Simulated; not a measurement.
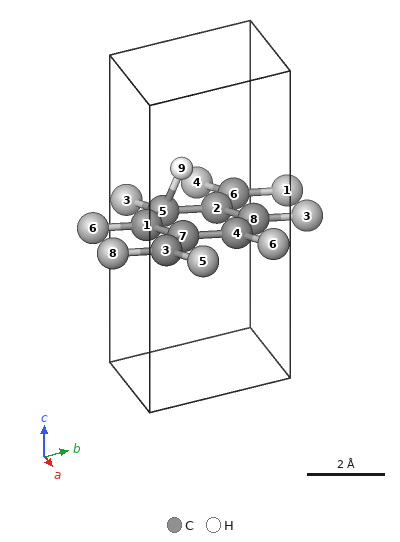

Fig. 1: The structure as given in the input (ball-and-stick view of the cell of the calculation, with the vacuum cut short, seen slightly off an axis; neighbours outside the cell are drawn fainter; atoms are numbered from 1 in the order of the input).

# Single-point calculation, with input and output: C8H

- system: C8H (slab, 9 atoms in the cell)
- method: DFT, PBE, dispersion d3bj, plane waves, PAW, PAW set soft_1, spin-polarised

The structure derives from an entry of the Crystallography Open Database. Some settings of this run were made unusual or wrong on purpose. Figures and captions count atoms from 1; the log counts them from 0 in places.

Input file:
```yaml
crystal:
  lattice:
    - [4.9313048819, 0.0, 0.0]
    - [-2.4656524409, 4.2706353015, 0.0]
    - [0.0, 0.0, 15.5000331942]
  atoms:
    - { symbol: C, position: [0.3333333333, 0.1666666667, 0.258066105] }
    - { symbol: C, position: [0.3333333333, 0.6666666667, 0.258066105] }
    - { symbol: C, position: [0.8333333333, 0.1666666667, 0.258066105] }
    - { symbol: C, position: [0.8333333333, 0.6666666667, 0.258066105] }
    - { symbol: C, position: [0.1666666667, 0.3333333334, 0.2580639635] }
    - { symbol: C, position: [0.1666666667, 0.8333333333, 0.2580639635] }
    - { symbol: C, position: [0.6666666667, 0.3333333334, 0.2580639635] }
    - { symbol: C, position: [0.6666666667, 0.8333333334, 0.2580639635] }
    - { symbol: H, position: [0.3333333333, 0.4166666666, 0.3419553463], spin: 1.0 }
basis:
  ecutwfc: 420
kpoints:
  mp_grid: { grid: [1, 1, 1] }
hamiltonian:
  xc: pbe
  pseudopotentials: { kind: paw, paw: { folder: soft_1 } }
  dispersion: d3bj
scf:
  occupations: { method: gaussian, width: 0.1 }
  max_iter: 60
output:
  forces: true
  eigenvalues: true
magnetization:
  spin_polarized: true
efield:
  axis: 3
  dipole_correction: true
  ramp_width: 0.04
```

Hardware: 1 thread of Arm Neoverse N1, 98 GiB of memory available, shared host.

Run as:
```bash
dft run input.yaml --threads 1 --pin off --max-ram 3072MiB --backend cpu --events-out ev --progress --plain --runs-dir out
```

Log:
```
Engine: dft, aarch64-unknown-linux-gnu
Pseudopotentials: kind: paw
Pseudopotential: C, paw, valence charge 4, recommended cutoff 420 eV (normal), [file]
Pseudopotential: H, paw, valence charge 1, recommended cutoff 420 eV (normal), [file]
Functional definition: PBE
  parameter kappa = 0.804
  parameter beta = 0.06672455060314922
  exchange = pbe_x(kappa = kappa, mu = beta*pi^2/3)
  correlation = pbe_c(beta = beta)
Crystal: 9 atoms, lattice volume = 326.428 Å³
Basis set: ecut = 420 eV, 6429 PW (Γ), exchange–correlation on 72×72×216 points (8 copies of the dense FFT grid, shifted against one another)
Bands: 26, of which v1, the nominal top of the filled ones, is band 17 counted from 1 (16 counted from 0)
Symmetry: 2 space group operations
k-points: 1
Non-local potential: C, projectors of the file, l = 0: 2, l = 1: 2, l = 2: 1
Non-local potential: H, projectors of the file, l = 0: 2, l = 1: 1
PAW form: soft (Blöchl's): semilocal exchange-correlation on the pseudo side does not see the compensation charge
PAW one-centre angular grid: C, 110 points (default); XC on 64 Gauss nodes
PAW one-centre angular grid: H, 110 points (default); XC on 64 Gauss nodes
Initial density: superposition of atomic densities (neutral atoms: chi_scale 0, normalization atom)
Starting moments: Σ|m| = 1 μB on 1 of 9 sites
Initial wavefunctions: pseudopotential atomic-orbital guess
Functional: x = pbe(κ = 0.804, μ = 0.2195149727645171), c = pbe(β = 0.06672455060314922)
SCF iter   1: F=—  HF=-2019.066456 eV  |F-HF|=—  |Δ(HF+E_count)|=         —  Δρ=3.58e-2 (↑3.58e-2 ↓3.29e-2)  dr2=1.45e1  dr2_m=1.70e-1  M=1.000 μB ∫|m|=1.103 μB  β_m=0.30  ethr=3.10e-3  p=-0.000 e·Å  D=-9.83e-7 V/Å  ΔV_dip=0.00 eV  dr2_dipole=4.63e-2  V_vac-E_F(+/−)=7.53/7.53 eV  ⟨swp⟩=8.0  Hψ=290  notcnv=0  defer=2
efield: sawtooth ramp at fractional position 0.7800 (placed from the atoms, in the widest stretch of the axis that holds none; the zero of the levels goes with the place), width 0.0400; the density the first Hamiltonian is built on has a dipole p = -0.000 e·Å; the dipole correction subtracts the counter field D = -9.83e-7 V/Å, which shifts the + side's vacuum level by +0.00 eV against the − side's; the planar-averaged density in the ramp window peaks in size at 1.4e-6 e/Å³
preconditioner: auto → Resta (q_TF=auto, 1.862 Å⁻¹)  ε∞=1.6  [insulator: Δε(μ)=0.841 eV  Ē_g=14.836 eV  σ=0.100 eV  W_gap=1.00  n_scr=38 (ndim 8)  ℏωp=11.8 eV  f_vac=0.701  D(μ)=0.00/eV (n_scr^D=0)  ε∞_Penn≈1.6  vacuum switching on, ρ_ref=1.6e-2 e/Å³]
spin=Collinear: Resta preconditioning applied to the charge; magnetization (m = ρ↑ − ρ↓) channel mixes plain (no charge-response kernel on spin).
SCF iter   2: F=—  HF=-2015.256305 eV  |F-HF|=—  |Δ(HF+E_count)|=    3.81e0  Δρ=2.19e-2 (↑2.19e-2 ↓2.16e-2)  dr2=5.15e0  dr2_m=5.35e-2  M=1.000 μB ∫|m|=1.126 μB  β_m=0.30  ethr=3.10e-3  p=0.083 e·Å  D=4.59e-2 V/Å  ΔV_dip=-0.71 eV  dr2_dipole=8.03e-4  V_vac-E_F(+/−)=5.75/6.46 eV  ⟨swp⟩=3.0  Hψ=127  notcnv=0  defer=5  κ⁻¹=1.0e0(r=1)
SCF iter   3: F=—  HF=-2013.358305 eV  |F-HF|=—  |Δ(HF+E_count)|=    1.90e0  Δρ=8.11e-3 (↑6.88e-3 ↓8.11e-3)  dr2=3.74e-1  dr2_m=2.67e-2  M=1.000 μB ∫|m|=1.121 μB  β_m=0.30  ethr=3.10e-3  p=0.060 e·Å  D=3.31e-2 V/Å  ΔV_dip=-0.51 eV  dr2_dipole=8.66e-3  V_vac-E_F(+/−)=4.18/4.69 eV  ⟨swp⟩=3.0  Hψ=151  notcnv=0  defer=9  κ⁻¹=4.9e-2(r=2)
SCF iter   4: F=—  HF=-2013.330143 eV  |F-HF|=—  |Δ(HF+E_count)|=   2.82e-2  Δρ=4.12e-3 (↑3.25e-3 ↓4.12e-3)  dr2=4.22e-2  dr2_m=2.04e-2  M=1.000 μB ∫|m|=1.127 μB  β_m=0.30  ethr=1.13e-3  p=-0.002 e·Å  D=-1.23e-3 V/Å  ΔV_dip=0.02 eV  dr2_dipole=3.37e-5  V_vac-E_F(+/−)=4.04/4.02 eV  ⟨swp⟩=3.0  Hψ=111  notcnv=0  defer=7  κ⁻¹=3.2e-3(r=3)
SCF iter   5: F=—  HF=-2013.355279 eV  |F-HF|=—  |Δ(HF+E_count)|=   2.51e-2  Δρ=2.53e-3 (↑2.29e-3 ↓2.53e-3)  dr2=6.23e-3  dr2_m=1.41e-2  M=1.000 μB ∫|m|=1.137 μB  β_m=0.30  ethr=1.28e-4  p=-0.012 e·Å  D=-6.63e-3 V/Å  ΔV_dip=0.10 eV  dr2_dipole=6.65e-6  V_vac-E_F(+/−)=4.08/3.98 eV  ⟨swp⟩=1.5  Hψ=55  notcnv=0  defer=7  κ⁻¹=7.6e-4(r=4)
SCF iter   6: F=—  HF=-2013.369917 eV  |F-HF|=—  |Δ(HF+E_count)|=   1.46e-2  Δρ=1.83e-3 (↑1.83e-3 ↓1.73e-3)  dr2=5.86e-4  dr2_m=9.21e-3  M=1.000 μB ∫|m|=1.144 μB  β_m=0.30  ethr=1.89e-5  p=-0.014 e·Å  D=-7.56e-3 V/Å  ΔV_dip=0.12 eV  dr2_dipole=8.75e-7  V_vac-E_F(+/−)=4.09/3.98 eV  ⟨swp⟩=2.5  Hψ=71  notcnv=0  defer=7  κ⁻¹=3.2e-5(r=5)
SCF iter   7: F=—  HF=-2013.377400 eV  |F-HF|=—  |Δ(HF+E_count)|=   7.48e-3  Δρ=1.41e-3 (↑1.41e-3 ↓1.38e-3)  dr2=1.13e-4  dr2_m=5.77e-3  M=1.000 μB ∫|m|=1.151 μB  β_m=0.30  ethr=1.78e-6  p=-0.014 e·Å  D=-7.90e-3 V/Å  ΔV_dip=0.12 eV  dr2_dipole=1.22e-6  V_vac-E_F(+/−)=4.11/3.99 eV  ⟨swp⟩=2.0  Hψ=78  notcnv=0  defer=7  κ⁻¹=1.3e-5(r=6)
SCF iter   8: F=—  HF=-2013.381937 eV  |F-HF|=—  |Δ(HF+E_count)|=   4.54e-3  Δρ=1.11e-3 (↑1.10e-3 ↓1.11e-3)  dr2=3.50e-5  dr2_m=3.64e-3  M=1.000 μB ∫|m|=1.156 μB  β_m=0.30  ethr=3.43e-7  p=-0.015 e·Å  D=-8.39e-3 V/Å  ΔV_dip=0.13 eV  dr2_dipole=3.02e-8  V_vac-E_F(+/−)=4.12/3.99 eV  ⟨swp⟩=3.0  Hψ=89  notcnv=0  defer=7  κ⁻¹=5.3e-7(r=7)
SCF iter   9: F=—  HF=-2013.384811 eV  |F-HF|=—  |Δ(HF+E_count)|=   2.87e-3  Δρ=8.89e-4 (↑8.82e-4 ↓8.89e-4)  dr2=1.62e-5  dr2_m=2.34e-3  M=1.000 μB ∫|m|=1.162 μB  β_m=1.20  ethr=1.06e-7  p=-0.015 e·Å  D=-8.51e-3 V/Å  ΔV_dip=0.13 eV  dr2_dipole=1.81e-9  V_vac-E_F(+/−)=4.12/3.99 eV  ⟨swp⟩=3.0  Hψ=103  notcnv=0  defer=7
Mixer restart at iter 9: flushing history
spin-set hold released at iteration 9 (site moments contracting): the magnetisation degrees of freedom join the quasi-Newton model from the next iteration; the mixer history was flushed
SCF iter  10: F=—  HF=-2013.389277 eV  |F-HF|=—  |Δ(HF+E_count)|=   4.47e-3  Δρ=2.89e-4 (↑2.10e-4 ↓2.89e-4)  dr2=2.05e-4  dr2_m=1.46e-4  M=1.000 μB ∫|m|=1.179 μB  β_m=1.20  ethr=4.90e-8  p=-0.015 e·Å  D=-8.50e-3 V/Å  ΔV_dip=0.13 eV  dr2_dipole=1.69e-6  V_vac-E_F(+/−)=4.13/4.00 eV  ⟨swp⟩=4.5  Hψ=141  notcnv=0  defer=7  κ⁻¹=1.0e0(r=1)
density mixer auto → broyden: gapped, with many states about μ (density of states about μ 0.34 of a free-electron gas's, 38 screened modes)
SCF iter  11: F=—  HF=-2013.389609 eV  |F-HF|=—  |Δ(HF+E_count)|=   3.33e-4  Δρ=1.20e-4 (↑1.09e-4 ↓1.20e-4)  dr2=8.56e-5  dr2_m=1.44e-5  M=1.000 μB ∫|m|=1.187 μB  β_m=1.20  ethr=4.90e-8  p=-0.016 e·Å  D=-8.78e-3 V/Å  ΔV_dip=0.14 eV  dr2_dipole=4.92e-11  V_vac-E_F(+/−)=4.13/4.00 eV  ⟨swp⟩=3.0  Hψ=105  notcnv=0  defer=7  κ⁻¹=5.8e-2(r=2)
SCF iter  12: F=—  HF=-2013.389791 eV  |F-HF|=—  |Δ(HF+E_count)|=   1.81e-4  Δρ=5.29e-5 (↑5.23e-5 ↓5.29e-5)  dr2=1.93e-5  dr2_m=5.18e-7  M=1.000 μB ∫|m|=1.192 μB  β_m=1.20  ethr=4.90e-8  p=-0.016 e·Å  D=-8.76e-3 V/Å  ΔV_dip=0.14 eV  dr2_dipole=1.59e-7  V_vac-E_F(+/−)=4.13/4.00 eV  ⟨swp⟩=4.0  Hψ=104  notcnv=0  defer=7  κ⁻¹=5.4e-3(r=3)
SCF iter  13: F=—  HF=-2013.389869 eV  |F-HF|=—  |Δ(HF+E_count)|=   7.85e-5  Δρ=2.22e-5 (↑2.14e-5 ↓2.22e-5)  dr2=3.22e-6  dr2_m=7.02e-8  M=1.000 μB ∫|m|=1.194 μB  β_m=1.20  ethr=4.90e-8  p=-0.015 e·Å  D=-8.58e-3 V/Å  ΔV_dip=0.13 eV  dr2_dipole=9.40e-10  V_vac-E_F(+/−)=4.13/4.00 eV  ⟨swp⟩=2.5  Hψ=77  notcnv=0  defer=7  κ⁻¹=1.5e-3(r=4)
SCF iter  14: F=—  HF=-2013.389886 eV  |F-HF|=—  |Δ(HF+E_count)|=   1.72e-5  Δρ=7.64e-6 (↑7.64e-6 ↓6.96e-6)  dr2=3.59e-7  dr2_m=2.40e-8  M=1.000 μB ∫|m|=1.195 μB  β_m=1.20  ethr=9.75e-9  p=-0.015 e·Å  D=-8.52e-3 V/Å  ΔV_dip=0.13 eV  dr2_dipole=1.47e-9  V_vac-E_F(+/−)=4.13/4.00 eV  ⟨swp⟩=2.0  Hψ=64  notcnv=0  defer=7  κ⁻¹=2.1e-4(r=5)
SCF iter  15: F=—  HF=-2013.389888 eV  |F-HF|=—  |Δ(HF+E_count)|=   1.30e-6  Δρ=2.95e-6 (↑2.56e-6 ↓2.95e-6)  dr2=5.09e-8  dr2_m=2.86e-9  M=1.000 μB ∫|m|=1.195 μB  β_m=1.20  ethr=3.03e-10  p=-0.015 e·Å  D=-8.53e-3 V/Å  ΔV_dip=0.13 eV  dr2_dipole=2.99e-10  V_vac-E_F(+/−)=4.13/4.00 eV  ⟨swp⟩=13.0  Hψ=294  notcnv=0  κ⁻¹=4.5e-5(r=6)
SCF iter  16: F=-2013.389888 eV  HF=-2013.389888 eV  |F-HF|=1.11e-8  |Δ(HF+E_count)|=   5.89e-8  Δρ=1.22e-6 (↑1.22e-6 ↓1.21e-6)  dr2=8.60e-9  dr2_m=5.18e-10  M=1.000 μB ∫|m|=1.195 μB  ethr=1.54e-10  p=-0.015 e·Å  D=-8.54e-3 V/Å  ΔV_dip=0.13 eV  dr2_dipole=3.11e-11  V_vac-E_F(+/−)=4.13/4.00 eV  ⟨swp⟩=6.5  Hψ=199  notcnv=0
SCF 1 converged in 16 iterations: F = -2013.389888 eV  dr2 = 8.60e-9
  greatest PAW one-centre occupation: 0.647 electrons in one spin orbital (limit 2), on the C atom at site 1 (counted from 0), in its partial waves of l = 0
```

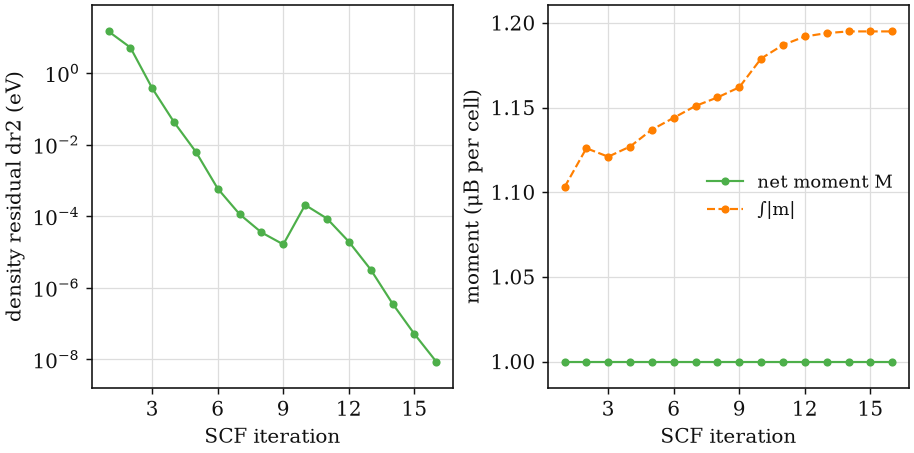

Fig. 2: Convergence of the self-consistent field: density residual dr2 and magnetic moment against the SCF iteration. The residual comes down, with one marked jump up, by a factor of about 15, at step 10. The net moment stays at 1.0 μB per cell.

```
this state was not tested for a lower state beside it, because the mixer in use, unlike msr1, does not test its closes by its own steps (another_mixer; see scf.mixing.algorithm and scf.lower_state_search)
SCF converged after 16 iterations
Magnetization: 1.0000 μB (17.0000 up, 16.0000 down)
Absolute magnetization: 1.1955 μB (∫|ρ↑−ρ↓|, with the PAW one-centre terms)
Spin contamination: 0.0101 ħ² per cell (⟨S²⟩ above its minimum at these occupations)
Per-site moments (μB) at R_I (Å): [(0.01701832891920127, 0.5872123540573043), (0.017018328919201284, 0.5872123540573042), (0.07296218494445168, 0.5872123540573042), (0.07824890288831014, 0.5872123540573044), (-0.021259503010406106, 0.5872123540573042), (0.04026543574332474, 0.5872123540573042), (-0.011931086082909182, 0.5872123540573044), (-0.011931086082909131, 0.5872123540573042), (0.20909500036353615, 0.611481717647661)]
Free energy (F): -2013.389888 eV
Harris-Foulkes:  -2013.389888 eV  (|F-HF|=1.11e-8)
Internal energy: -2013.389888 eV  (E = F + TS)
E sigma→0 (E₀):  -2013.389888 eV
Fermi energy:    -1.540753 eV
Dipole field:    D = -0.008541 V/Å  (p = -0.015407 e·Å, saw-weighted, corrected)
Work function:   Φ+ = 4.1285 eV   Φ− = 3.9961 eV
Levels:          The Fermi level and band energies are counted from a zero that moves with the ramp; work functions are not
--- Per-component energies (eV) ---
  E_band       = -342.122354
  E_kinetic    = 745.232742
  E_local      = -10219.115572  (includes V_loc(G=0)·N_el)
  E_nonlocal   = 183.695238
  E_hartree    = 4743.845839
  E_xc         = -384.233988
  E_vxc        = -473.721631  (∫ρ·V_xc dr)
  E_paw        = -803.345375  (= ΣΔE_a)
  E_vpaw       = -65.734037  (= ΣTr[D̂ρ^β])
  E_aug_tail   = -0.000649  (compensation charges beyond the density's cutoff)
  E_efield     = 0.000066  (sawtooth field / dipole correction)
  E_vefield    = -0.172005  (∫n·V_field dr)
  E_ewald      = 3721.310725
  E_disp       = -0.778913  (pairwise vdW)
  E_smearing   = -0.000000  (= −TS)
  E_closure    = 0.000000  (closes the sum)
  Σ components = -2013.389888   (vs F -2013.389888, Δ=0.00e0)
--- Forces (eV/Å), atoms counted from 1 ---
  atom   1  C      1.05953802    -1.01528176    -0.62992244
  atom   2  C     -0.34949079     1.42522772    -0.62992244
  atom   3  C     -0.93079135    -0.53739264    -0.51967077
  atom   4  C     -0.84648026    -0.48871561     0.33806430
  atom   5  C      0.57823675     0.33384514     1.89937223
  atom   6  C      1.07494866     0.62062190    -0.60978570
  atom   7  C      0.08151188    -0.24340295    -0.12025923
  atom   8  C     -0.17003720     0.19229283    -0.12025923
  atom   9  H     -0.49746918    -0.28721396     0.39235352
  max |Σ_I F_I| component: 3.35e-5 eV/Å
--- Band table (eV) ---
  k-point 0 ↑: bands = ["-21.3122", "-16.3472", "-15.9421", "-15.7451", "-15.0975", "-14.8848", "-14.8498", "-10.0431", "-8.1313", "-8.0580", "-7.9082", "-5.4575", "-4.5970", "-4.5691", "-4.1627", "-3.9726", "-2.0687", "-0.1930", "-0.0903", "0.5859", "1.9404", "2.4701", "3.5242", "4.5434", "5.3812", "5.5547"]
  k-point 0 ↓: bands = ["-21.2106", "-16.2426", "-15.9140", "-15.5883", "-14.9366", "-14.8421", "-14.7762", "-9.7355", "-8.0955", "-7.9786", "-7.8617", "-5.0074", "-4.5348", "-4.5182", "-4.1176", "-3.6155", "-1.0128", "-0.0404", "-0.0244", "0.9893", "2.2207", "2.8286", "4.0617", "4.8522", "5.5839", "5.7083"]
```

What the run reported:

- outcome: converged
- electrons treated: 33
- free energy: −2013.3899 eV
- Fermi energy: −1.541 eV
- gap on the k-point mesh: 1.06 eV
- net moment of the cell: 1.00 μB
- integrated absolute moment: 1.20 μB
- largest force (length of the vector): 2.013 eV/Å
- wall time: 11 s
- peak memory: 0.38 GiB

This input holds a deliberate fault: one k-point for a small cell (`kpoints.mp_grid.grid`). One point cannot sample the zone of a small cell. The program still converged, but the numbers can't be taken as results for the intended system. The program warns: the state was not tested for a lower one.
